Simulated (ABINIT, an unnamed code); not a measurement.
## ZrSe2 (P-3m1): G0W0 with ABINIT, start to end

Wanted: ground state, empty states, screening and self-energy for ZrSe2 (P-3m1).

Program: ABINIT 10.8.3. Level of theory: PBE and many-body steps on it, plane waves. Results are calculated unless marked as measured.

**Experimental background.**

- Gap 1.2 eV: fundamental indirect gap, quoted from earlier experiment; bulk crystal (quoted in “Stress-Tuned Optical Transitions in Layered 1T-MX2 (M= Hf, Zr, Sn; X= S, Se) Crystals”, 2022, arxiv:2210.12074).

### 1. The structure

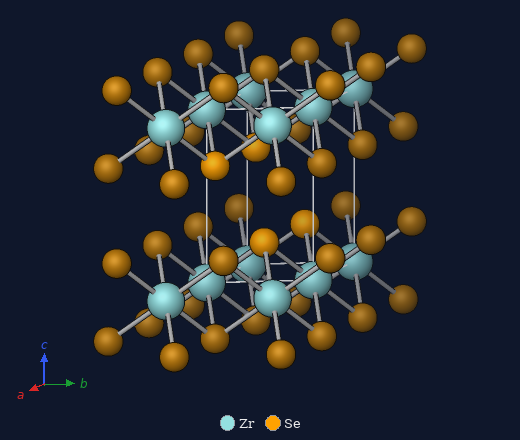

The cell as given, slightly off an axis (zirconium light teal, selenium orange). 2×1×1 cells are drawn. Some periodic images of atoms are drawn too.

 The runs that relaxed it are not among those shown.

### 2. Ground state

This step: ABINIT 10.8.3; DFT, PBE, plane waves, norm-conserving pseudopotentials.

The ground-state density comes first.

File run.abi:

```
acell 3*1.0 Angstrom
rprim 
  3.765999999623 0.000000000087 0.000000000000
  -1.882999999887 3.261451670282 0.000000000000
  0.000000000000 0.000000000000 6.150000000000
ntypat 2
znucl 40 34
natom 3
typat 1 2 2
xred 
  -0.000000000000 -0.000000000000 0.000000000000
  0.666666666667 0.333333333333 0.741954167574
  0.333333333333 0.666666666667 0.258045832426
pp_dirpath "pseudos"
pseudos "Zr.upf, Se.upf"
ecut 48
ngkpt 6 6 4
nshiftk 1
shiftk 0 0 0
kptopt 1
chksymbreak 0
nband 35
occopt 1
tolvrs 1e-10
nstep 60
prtwf 0
optforces 0
optstress 0
indata_prefix "in"
outdata_prefix "out"
tmpdata_prefix "tmp"
```

The run is started by

```bash
$ OMP_NUM_THREADS=1 mpirun -n 8 abinit run.abi > log
```

Numbers of over 12 decimals in the logs are rounded to 6 here.

The log of the run:

```text
.Version 10.8.3 of ABINIT. v10.8.2 released Aug 2026.

 Symmetries : space group P-3 m 1 (#164); Bravais hP (primitive hexag.)
================================================================================
 Values of the parameters that define the memory need of the present run
     intxc =       0    ionmov =       0      iscf =       7    lmnmax =       6
     lnmax =       6     mgfft =      75  mpssoang =       3    mqgrid =    3625
     natom =       3  nloc_mem =       1    nspden =       1   nspinor =       1
    nsppol =       1      nsym =      12    n1xccc =    2501    ntypat =       2
    occopt =       1   xclevel =       2
-    mband =          35        mffmem =           1         mkmem =           3
       mpw =        8118          nfft =      172800          nkpt =          24
================================================================================
  Rough estimation (10% accuracy) of disk space for files :
================================================================================

--------------------------------------------------------------------------------
------------- Echo of variables that govern the present computation ------------
--------------------------------------------------------------------------------
 -outvars: echo values of preprocessed input variables --------
            acell      1.8897261259E+00  1.8897261259E+00  1.8897261259E+00 Bohr

      chksymbreak           0
             ecut      4.80000000E+01 Hartree
-          fftalg         312

              ixc     -101130
              kpt      0.00000000E+00  0.00000000E+00  0.00000000E+00
                       1.66666667E-01  0.00000000E+00  0.00000000E+00
                       3.33333333E-01  0.00000000E+00  0.00000000E+00
                       5.00000000E-01  0.00000000E+00  0.00000000E+00
                       1.66666667E-01  1.66666667E-01  0.00000000E+00
                       3.33333333E-01  1.66666667E-01  0.00000000E+00
                       3.33333333E-01  3.33333333E-01  0.00000000E+00
                       0.00000000E+00  0.00000000E+00  2.50000000E-01
                       1.66666667E-01  0.00000000E+00  2.50000000E-01
   [... 13 further rows ...]
                       3.33333333E-01  1.66666667E-01  5.00000000E-01
                       3.33333333E-01  3.33333333E-01  5.00000000E-01
         kptrlatt        6    0    0      0    6    0      0    0    4
          kptrlen      4.27002515E+01
P           mkmem           3
            natom           3
            nband          35
            ngfft          48      48      75
             nkpt          24
            nstep          60
             nsym          12
           ntypat           2
              occ      2.000000  2.000000  2.000000  2.000000  2.000000  2.000000
                       2.000000  2.000000  2.000000  2.000000  2.000000  2.000000
                       2.000000  2.000000  2.000000  2.000000  2.000000  2.000000
                       2.000000  2.000000  2.000000  2.000000  2.000000  2.000000
                       2.000000  2.000000  2.000000  2.000000  2.000000  2.000000
                       0.000000  0.000000  0.000000  0.000000  0.000000
        optforces           0
        optstress           0
            prtwf           0
            rprim      3.7659999996E+00  8.7000000000E-11  0.0000000000E+00
[...]
spgroup         164

           tolvrs      1.00000000E-10

             xred      0.0000000000E+00  0.0000000000E+00  0.0000000000E+00
[...]
znucl       40.00000   34.00000

================================================================================

 chkinp: Checking input parameters for consistency.

================================================================================
== DATASET  1 ==================================================================
-   mpi_nproc: 8, omp_nthreads: 1 (-1 if OMP is not activated)

--- !DatasetInfo
iteration_state: {dtset: 1, }
dimensions: {natom: 3, nkpt: 24, mband: 35, nsppol: 1, nspinor: 1, nspden: 1, mpw: 8118, }
cutoff_energies: {ecut:  48.0, pawecutdg:  -1.0, }
electrons: {nelect:   6.00000000E+01, charge:   0.00000000E+00, occopt:   1.00000000E+00, tsmear:   1.00000000E-02, }

 Real(R)+Recip(G) space primitive vectors, cartesian coordinates (Bohr,Bohr^-1):
 R(1)=  7.1167086  0.0000000  0.0000000  G(1)=  0.1405144  0.0811260  0.0000000
 R(2)= -3.5583543  6.1632504  0.0000000  G(2)=  0.0000000  0.1622520  0.0000000
 R(3)=  0.0000000  0.0000000 11.6218157  G(3)=  0.0000000  0.0000000  0.0860451
 Unit cell volume ucvol=  5.0975674E+02 bohr^3
 Angles (23,13,12)=  9.00000000E+01  9.00000000E+01  1.20000000E+02 degrees

 getcut: wavevector=  0.0000  0.0000  0.0000  ngfft=  48  48  75
         ecut(hartree)=     48.000   => boxcut(ratio)=   2.04161

--- Pseudopotential description ------------------------------------------------
- Zr Generated using ONCVPSP code by D. R. Hamann
- 40.00000  12.00000  171031                  znucl, zion, pspdat
12 -101130 2 -1 1622                          pspcod,pspxc,lmax,lloc,mmax
     nproj     2     2     2
  pspatm : epsatm=   18.79874225
         --- l  ekb(1:nproj) -->
[...]
pspatm: atomic psp has been read  and splines computed

- Se Generated using ONCVPSP code by D. R. Hamann
- 34.00000  24.00000  171031                  znucl, zion, pspdat
12 -101130 2 -1 1214                          pspcod,pspxc,lmax,lloc,mmax
     nproj     2     2     2
  pspatm : epsatm=   25.39064422
         --- l  ekb(1:nproj) -->
[...]
pspatm: atomic psp has been read  and splines computed

   4.17480184E+03                                ecore*ucvol(ha*bohr**3)
--------------------------------------------------------------------------------

_setup2: Arith. and geom. avg. npw (full set) are    8099.090    8099.081

================================================================================

--- !BeginCycle
iteration_state: {dtset: 1, }
solver: {iscf: 7, nstep: 60, nline: 4, wfoptalg: 0, }
tolerances: {tolvrs: 1.00E-10, }

     iter   Etot(hartree)      deltaE(h)  residm     vres2
 ETOT  1  -723.37748183337    -7.234E+02 2.333E+00 8.077E+02
 ETOT  2  -727.09089003913    -3.713E+00 4.366E-02 2.801E+03
 ETOT  3  -727.25201958676    -1.611E-01 1.137E-01 4.784E+02
 ETOT  4  -727.28847281425    -3.645E-02 3.372E-02 4.158E+01
 ETOT  5  -727.29252990986    -4.057E-03 9.574E-03 5.635E-02
 ETOT  6  -727.29251782376     1.209E-05 4.859E-03 3.257E-01
 ETOT  7  -727.29253632149    -1.850E-05 2.500E-03 5.493E-03
 ETOT  8  -727.29253597377     3.477E-07 6.172E-03 1.291E-02
 ETOT  9  -727.29253678312    -8.094E-07 3.735E-03 2.467E-05
 ETOT 10  -727.29253678377    -6.523E-10 3.240E-03 7.630E-06
 ETOT 11  -727.29253678413    -3.570E-10 1.016E-03 2.772E-08
 ETOT 12  -727.29253678412     9.550E-12 7.040E-04 1.957E-09
 ETOT 13  -727.29253678412     2.046E-12 1.982E-04 9.339E-11

 At SCF step   13       vres2   =  9.34E-11 < tolvrs=  1.00E-10 =>converged.

--- !ResultsGS
iteration_state: {dtset: 1, }
comment   : Summary of ground state results
lattice_vectors:
- [  7.1167086,   0.0000000,   0.0000000, ]
- [ -3.5583543,   6.1632504,   0.0000000, ]
- [  0.0000000,   0.0000000,  11.6218157, ]
lattice_lengths: [   7.11671,    7.11671,   11.62182, ]
lattice_angles: [ 90.000,  90.000, 120.000, ] # degrees, (23, 13, 12)
lattice_volume:   5.0975674E+02
convergence: {deltae:  2.046E-12, res2:  9.339E-11, residm:  1.982E-04, diffor:  0.000E+00, }
etotal    :  -7.27292537E+02
entropy   :   0.00000000E+00
fermie    :   2.30515940E-01
cartesian_stress_tensor: null
pressure_GPa: null
xred      :
- [  0.0000E+00,   0.0000E+00,   0.0000E+00, Zr]
- [  6.6667E-01,   3.3333E-01,   7.4195E-01, Se]
- [  3.3333E-01,   6.6667E-01,   2.5805E-01, Se]
cartesian_forces: null
force_length_stats: {min: null, max: null, mean: null, }

 Integrated electronic density in atomic spheres:
 ------------------------------------------------
 Atom  Sphere_radius  Integrated_density
[...]
3        2.00000         21.27608095
================================================================================

 ----iterations are completed or convergence reached----

 Mean square residual over all n,k,spin=   25.955E-08; max=  19.818E-05
 reduced coordinates (array xred) for    3 atoms
       0.000000000000      0.000000000000      0.000000000000
       0.666666666667      0.333333333333      0.741954167574
       0.333333333333      0.666666666667      0.258045832426
 rms dE/dt=  0.0000E+00; max dE/dt=  0.0000E+00; dE/dt below (all hartree)
    1       0.000000000000      0.000000000000      0.000000000000
    2       0.000000000000      0.000000000000      0.000000000000
    3       0.000000000000      0.000000000000      0.000000000000

 cartesian coordinates (angstrom) at end:
    1      0.000000     0.000000     0.000000
    2      1.883000     1.087151     4.563018
    3     -5.033e-11     2.174301     1.586982
 length scales=  1.889726125908  1.889726125908  1.889726125908 bohr
              =  1.000000000000  1.000000000000  1.000000000000 angstroms
 prteigrs : about to open file out_EIG
 Fermi (or HOMO) energy (hartree) =   0.23052   Average Vxc (hartree)=  -0.37181
 Eigenvalues (hartree) for nkpt=  24  k points:
 kpt#   1, nband= 35, wtk=  0.00694, kpt=  0.0000  0.0000  0.0000 (reduced coord)
  -7.38959   -7.38959   -5.16545   -5.16545   -5.16527   -5.16527   -5.16527   -5.16527
  -1.59002   -1.49698   -1.49698   -1.49697   -1.49697   -1.49678   -1.49678   -1.49660
  -1.49660   -1.49660   -1.49660   -0.78338   -0.77907   -0.77907   -0.25896   -0.21178
   0.05188    0.13280    0.13280    0.22931    0.22931    0.23052    0.26812    0.26812
   0.28133    0.38234    0.38235
 prteigrs : prtvol=0 or 1, do not print more k-points.

--- !EnergyTerms
iteration_state     : {dtset: 1, }
comment             : Components of total free energy in Hartree
kinetic             :  3.06782156406799E+02
hartree             :  2.95994926400832E+02
xc                  : -6.77224922426275E+01
Ewald energy        : -3.18931635761745E+02
psp_core            :  8.18979225851587E+00
local_psp           : -7.83761334801075E+02
non_local_psp       : -1.67843949044818E+02
total_energy        : -7.27292536784119E+02
total_energy_eV     : -1.97906381322520E+04
band_energy         : -1.28616469839322E+02

== END DATASET(S) ==============================================================
================================================================================

 -outvars: echo values of variables after computation  --------
           etotal     -7.2729253678E+02
            nband          35
             nkpt          24
          spgroup         164
 [... the other variables as echoed above ...]

 Calculation completed.
```

Elapsed: 2.2 min, on 8 MPI ranks of AMD EPYC 7571, shared host; peak memory 1 GiB; 17 min of CPU time.

Numbers from this step:

| Property | Result |
| --- | --- |
| total energy | -19790.6381 eV |
| gap | 0.1937 eV |
| k of the valence top | 0, 0, 0 |
| k of the conduction bottom | 0.5, 0, 0.5 |
| least direct gap | 1.023 eV |

The gap is indirect, with the least direct gap 0.83 eV higher.

(Continued in part 2 of 3.)

[Paths, hosts, dates, memory and timing lines, banners, echoed tables and standing remarks are left out of the program output.]

[Logs are printed without paths, hosts, clocks, repeated set-up lines and the standing remarks that a program may print on its own settings, such as how far it seeks lower states.]

[Runs of the session that timed out or met a known fault of the program may be left out.]

[Hosts, paths, dates, database ids (printed as entryN), source tags and the programs' standing remarks are cut or masked in the printed files.]

[G0W0 gaps are taken among the corrected bands and points alone; a level outside them can change the order at an edge.]

[Where the unnamed code stands beside ABINIT at settings called matched, ABINIT's density can come from a denser mesh and the files from another edition; pairs whose starting gaps differed by over 0.03 eV were left out, so agreement reads better than it is.]
